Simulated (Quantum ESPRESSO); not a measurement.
# CeBPt3 with and without spin polarisation

Does CeBPt3 keep a moment from a parallel start?

Calculated with Quantum ESPRESSO 7.5; PBE with U = 6 eV on Ce f (atomic projectors); plane waves with SSSP 1.3 efficiency PBE potentials, no spin-orbit coupling.

## (1) Starting point

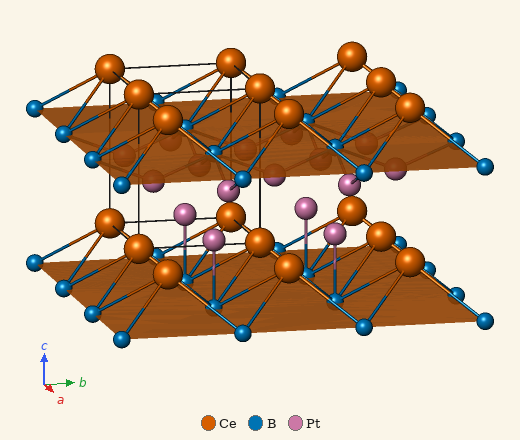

Start, viewed slightly off an axis; cerium orange, boron blue, platinum pink. 2×2×1 cells are drawn. Some periodic images of atoms are drawn too.

The cell comes from the Crystallography Open Database.

## (2) Run 1 (ferro +)

The signs are those of the starting moments on the seeded atoms, the atoms that are given a moment.

Input file pw.in:

```
&CONTROL
  calculation = 'scf'
  prefix = 'pwscf'
  outdir = './tmp'
  pseudo_dir = './pseudo'
  disk_io = 'nowf'
/
&SYSTEM
  ibrav = 0
  celldm(1) = 8
  nat = 5
  ntyp = 3
  ecutwfc = 50
  ecutrho = 400
  nbnd = 42
  occupations = 'smearing'
  smearing = 'fd'
  degauss = 0.00734986
  nspin = 2
  starting_magnetization(1) = 0.0833
  starting_magnetization(2) = 0
  starting_magnetization(3) = 0
/
&ELECTRONS
  conv_thr = 1d-08
  electron_maxstep = 150
  mixing_beta = 0.3
/
ATOMIC_SPECIES
Ce    140.1160 Ce.paw.z_12.atompaw.wentzcovitch.v1.2.upf
B      10.8100 b_pbe_v1.4.uspp.F.UPF
Pt    195.0840 pt_pbe_v1.4.uspp.F.UPF
CELL_PARAMETERS alat
   0.9458858765778    0.0000000000000    0.0000000000000
   0.0000000000000    0.9458858765778    0.0000000000000
   0.0000000000000    0.0000000000000    1.1989060317193
ATOMIC_POSITIONS crystal
Ce      0.0000000000    0.0000000000    0.0000000000
B       0.5000000000    0.5000000000    0.6800000000
Pt      0.5000000000    0.5000000000    0.1201000000
Pt      0.0000000000    0.5000000000    0.5209000000
Pt      0.5000000000    0.0000000000    0.5209000000
K_POINTS automatic
8 8 8 0 0 0
HUBBARD {atomic}
U Ce-4f 6.0000
```

Run with:

```sh
> OMP_NUM_THREADS=1 mpirun -n 4 pw.x -nk 4 -in pw.in > pw.out
```

The log of the run:

```text
Program PWSCF v.7.5 starts

     file Ce.paw.z_12.atompaw.wentzcovitch.v1.2.upf: wavefunction(s)  6S 0P 5D 0D 4F 0F renormalized
     Message from routine setup:
     using ibrav=0 with symmetry is DISCOURAGED, use correct ibrav instead

     K-points division:     npool     =       4
     Subspace diagonalization in iterative solution of the eigenvalue problem:

     G-vector sticks info
     --------------------
     sticks:   dense  smooth     PW     G-vecs:    dense   smooth      PW
     Sum        1829     917    277                74073    26215    4259

     Using Slab Decomposition

     bravais-lattice index     =            0
     lattice parameter (alat)  =       8.0000  a.u.
     unit-cell volume          =     549.2026 (a.u.)^3
     number of atoms/cell      =            5
     number of atomic types    =            3
     number of electrons       =        63.00
     number of Kohn-Sham states=           42
     kinetic-energy cutoff     =      50.0000  Ry
     charge density cutoff     =     400.0000  Ry
     scf convergence threshold =      1.0E-08
     mixing beta               =       0.3000
     number of iterations used =            8  plain     mixing
     Exchange-correlation=  SLA  PW   PBX  PBC
                           (   1   4   3   4   0   0   0)
     Hubbard projectors: atomic
     Hubbard parameters of DFT+U (Dudarev formulation) in eV:
     U(Ce-4f) =  6.0000

     Internal variables: lda_plus_u =T, lda_plus_u_kind = 0

     Internal variables: orbital_resolved =F, hub_pot_fix =F, apply_U = F

     celldm(1)=   8.000000  celldm(2)=   0.000000  celldm(3)=   0.000000
     celldm(4)=   0.000000  celldm(5)=   0.000000  celldm(6)=   0.000000

     crystal axes: (cart. coord. in units of alat)
               a(1) = (   0.945886   0.000000   0.000000 )
               a(2) = (   0.000000   0.945886   0.000000 )
               a(3) = (   0.000000   0.000000   1.198906 )

     reciprocal axes: (cart. coord. in units 2 pi/alat)
               b(1) = (  1.057210  0.000000  0.000000 )
               b(2) = (  0.000000  1.057210  0.000000 )
               b(3) = (  0.000000  0.000000  0.834094 )

     PseudoPot. # 1 for Ce read from file:
     Ce.paw.z_12.atompaw.wentzcovitch.v1.2.upf
     Pseudo is Projector augmented-wave + core cor, Zval = 12.0
     Generated using ATOMPAW code
     Shape of augmentation charge: BESSEL
     Using radial grid of 1102 points,  8 beta functions with:
                l(1) =   0
                l(2) =   0
                l(3) =   1
                l(4) =   1
                l(5) =   2
                l(6) =   2
                l(7) =   3
                l(8) =   3
     Q(r) pseudized with 0 coefficients

     PseudoPot. # 2 for B  read from file:
     b_pbe_v1.4.uspp.F.UPF
     Pseudo is Ultrasoft + core correction, Zval =  3.0
     Generated by new atomic code, or converted to UPF format
     Using radial grid of  781 points,  4 beta functions with:
                l(1) =   0
                l(2) =   0
                l(3) =   1
                l(4) =   1
     Q(r) pseudized with  8 coefficients,  rinner =    1.100   1.100   1.100

     PseudoPot. # 3 for Pt read from file:
     pt_pbe_v1.4.uspp.F.UPF
     Pseudo is Ultrasoft + core correction, Zval = 16.0
     Generated by new atomic code, or converted to UPF format
     Using radial grid of  985 points,  6 beta functions with:
                l(1) =   0
                l(2) =   0
                l(3) =   1
                l(4) =   1
                l(5) =   2
                l(6) =   2
     Q(r) pseudized with  8 coefficients,  rinner =    1.300   1.300   1.300
                                                       1.300   1.300

     atomic species   valence    mass     pseudopotential
     Ce               12.00   140.11600     Ce( 1.00)
     B                 3.00    10.81000     B ( 1.00)
     Pt               16.00   195.08400     Pt( 1.00)

     Starting magnetic structure
     atomic species   magnetization
     Ce              0.083
     B               0.000
     Pt              0.000

      8 Sym. Ops. (no inversion) found

   Cartesian axes

     site n.     atom                  positions (alat units)
         1        Ce     tau(   1) = (   0.0000000   0.0000000   0.0000000  )
         2        B      tau(   2) = (   0.4729429   0.4729429   0.8152561  )
         3        Pt     tau(   3) = (   0.4729429   0.4729429   0.1439886  )
         4        Pt     tau(   4) = (   0.0000000   0.4729429   0.6245102  )
         5        Pt     tau(   5) = (   0.4729429   0.0000000   0.6245102  )

     number of k points=    75  Fermi-Dirac smearing, width (Ry)=  0.0073
                       cart. coord. in units 2pi/alat
        k(    1) = (   0.0000000   0.0000000   0.0000000), wk =   0.0019531
        k(    2) = (   0.0000000   0.0000000   0.1042617), wk =   0.0039062
        k(    3) = (   0.0000000   0.0000000   0.2085234), wk =   0.0039062
        k(    4) = (   0.0000000   0.0000000   0.3127851), wk =   0.0039062
        k(    5) = (   0.0000000   0.0000000  -0.4170469), wk =   0.0019531
        [... 70 further k-points ...]

     Dense  grid:    74073 G-vectors     FFT dimensions: (  50,  50,  64)

     Smooth grid:    26215 G-vectors     FFT dimensions: (  36,  36,  45)

     Generating pointlists ...
     new r_m :   0.2822 (alat units)  2.2577 (a.u.) for type    1
     new r_m :   0.2104 (alat units)  1.6829 (a.u.) for type    2
     new r_m :   0.2104 (alat units)  1.6829 (a.u.) for type    3

     Initial potential from superposition of free atoms

     starting charge      61.4927, renormalised to      63.0000

     negative rho (up, down):  2.825E-01 2.827E-01

     STARTING HUBBARD OCCUPATIONS:

     =================== HUBBARD OCCUPATIONS ===================
     ------------------------ ATOM    1 ------------------------
     Tr[ns(  1)] (up, down, total) =   1.00000  0.00000  1.00000
     Atomic magnetic moment for atom   1 =   1.00000
     [... lines left out ...]
     Number of occupied Hubbard levels =    1.0000

     Atomic wfc used for Hubbard projectors are NOT orthogonalized

     Starting wfcs are   72 randomized atomic wfcs
     Checking if some PAW data can be deallocated...

     Self-consistent Calculation

     iteration #  1     ecut=    50.00 Ry     beta= 0.30
     Davidson diagonalization with overlap
     ethr =  1.00E-02,  avg # of iterations =  2.0

     =================== HUBBARD OCCUPATIONS ===================
     ------------------------ ATOM    1 ------------------------
     Tr[ns(  1)] (up, down, total) =   2.17659  0.32194  2.49854
     Atomic magnetic moment for atom   1 =   1.85465
     [... lines left out ...]
     Number of occupied Hubbard levels =    2.4985

     negative rho (up, down):  2.678E-01 2.680E-01

     total energy              =   -1117.30794562 Ry
     estimated scf accuracy    <      10.41037982 Ry

     total magnetization       =     2.02 Bohr mag/cell
     absolute magnetization    =     2.21 Bohr mag/cell

     iteration #  2     ecut=    50.00 Ry     beta= 0.30
     Davidson diagonalization with overlap
     ethr =  1.00E-02,  avg # of iterations =  4.8

     negative rho (up, down):  2.685E-01 2.687E-01

     total energy              =   -1120.67478826 Ry
     estimated scf accuracy    <       5.36053654 Ry

     total magnetization       =     0.03 Bohr mag/cell
     absolute magnetization    =     0.15 Bohr mag/cell

     iteration #  3     ecut=    50.00 Ry     beta= 0.30
     Davidson diagonalization with overlap
     ethr =  8.51E-03,  avg # of iterations =  1.3

     negative rho (up, down):  2.670E-01 2.672E-01

     total energy              =   -1120.47944185 Ry
     estimated scf accuracy    <       1.50066768 Ry

     total magnetization       =     0.10 Bohr mag/cell
     absolute magnetization    =     0.16 Bohr mag/cell

     [... further iterations left out ...]

     iteration # 27     ecut=    50.00 Ry     beta= 0.30
     Davidson diagonalization with overlap
     ethr =  3.25E-08,  avg # of iterations =  1.9

     negative rho (up, down):  2.628E-01 2.664E-01

     total energy              =   -1120.64361571 Ry
     estimated scf accuracy    <       0.00003582 Ry

     total magnetization       =     0.96 Bohr mag/cell
     absolute magnetization    =     1.06 Bohr mag/cell

     iteration # 28     ecut=    50.00 Ry     beta= 0.30
     Davidson diagonalization with overlap
     ethr =  3.25E-08,  avg # of iterations =  1.0

     negative rho (up, down):  2.628E-01 2.664E-01

     total energy              =   -1120.64361812 Ry
     estimated scf accuracy    <       0.00000057 Ry

     total magnetization       =     0.95 Bohr mag/cell
     absolute magnetization    =     1.06 Bohr mag/cell

     iteration # 29     ecut=    50.00 Ry     beta= 0.30
     Davidson diagonalization with overlap
     ethr =  8.99E-10,  avg # of iterations =  2.9

     negative rho (up, down):  2.628E-01 2.664E-01

     total energy              =   -1120.64361821 Ry
     estimated scf accuracy    <       0.00000006 Ry

     total magnetization       =     0.95 Bohr mag/cell
     absolute magnetization    =     1.06 Bohr mag/cell

     iteration # 30     ecut=    50.00 Ry     beta= 0.30
     Davidson diagonalization with overlap
     ethr =  9.21E-11,  avg # of iterations =  3.7

     negative rho (up, down):  2.628E-01 2.664E-01

     Magnetic moment per site  (integrated on atomic sphere of radius R)
     atom   1 (R=0.282)  charge=  8.9231  magn=  0.8930
     atom   2 (R=0.210)  charge=  2.1020  magn= -0.0024
     atom   3 (R=0.210)  charge= 11.7953  magn= -0.0196
     atom   4 (R=0.210)  charge= 11.7400  magn= -0.0091
     atom   5 (R=0.210)  charge= 11.7400  magn= -0.0091

     End of self-consistent calculation

     =================== HUBBARD OCCUPATIONS ===================
     ------------------------ ATOM    1 ------------------------
     Tr[ns(  1)] (up, down, total) =   1.03110  0.10318  1.13428
     Atomic magnetic moment for atom   1 =   0.92792
     [... lines left out ...]
     Number of occupied Hubbard levels =    1.1343

     Number of k-points >= 100: set verbosity='high' to print the bands.

     the Fermi energy is    18.9610 ev

!    total energy              =   -1120.64361822 Ry
     estimated scf accuracy    <          1.2E-09 Ry
     smearing contrib. (-TS)   =      -0.01080106 Ry
     internal energy E=F+TS    =   -1120.63281716 Ry

     The total energy is F=E-TS. E is the sum of the following terms:
     one-electron contribution =    -123.01418204 Ry
     hartree contribution      =     111.19769797 Ry
     xc contribution           =    -187.68299583 Ry
     ewald contribution        =    -516.43914576 Ry
     Hubbard energy            =       0.15040200 Ry
     one-center paw contrib.   =    -404.84459349 Ry

     total magnetization       =     0.95 Bohr mag/cell
     absolute magnetization    =     1.06 Bohr mag/cell

     convergence has been achieved in  30 iterations

=------------------------------------------------------------------------------=
   JOB DONE.
=------------------------------------------------------------------------------=
```

It took 5.8 min on 4 MPI ranks of Arm Neoverse V1, shared host; peak memory 1.4 GiB.

Spin moment in the atom's sphere by atom:

| atom | spin moment in the atom's sphere (μB) |
| --- | --- |
| Ce1 | 0.893 |
| B2 | -0.002 |
| Pt3 | -0.020 |
| Pt4 | -0.009 |
| Pt5 | -0.009 |

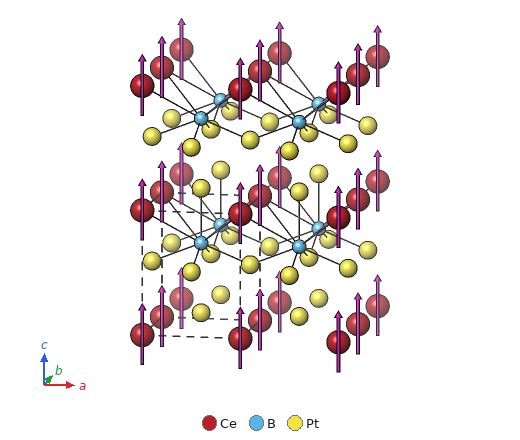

Spin moment in the atom's sphere as arrows, the longest 0.893 μB. Up and down stand for the sign. Arrows give size and sign along the axis of quantisation, drawn up and down the page. Bonds to atoms that aren't drawn are left out. 2×2×2 cells are drawn. Some periodic images of atoms are drawn too.

This step gave:

```
smearing term TS       : 0.1470 eV
magnetization          : 0.95 μB
absolute magnetization : 1.055 μB
final state            : ferromagnetic
```

(Part 1 of 2 ends here.)

[Logs and program files are shortened in this print: banners, set-up blocks, solver, clock and traceback lines can be left out without a mark of their own.]

[Logs are printed without paths, hosts, clocks, repeated set-up lines and the standing remarks that a program may print on its own settings, such as how far it seeks lower states.]

[Hosts, paths, dates, database ids (printed as entryN), source tags and the programs' standing remarks are cut or masked in the printed files.]

[Where a cell is said to come from a database of computed structures, the database is the Materials Project.]
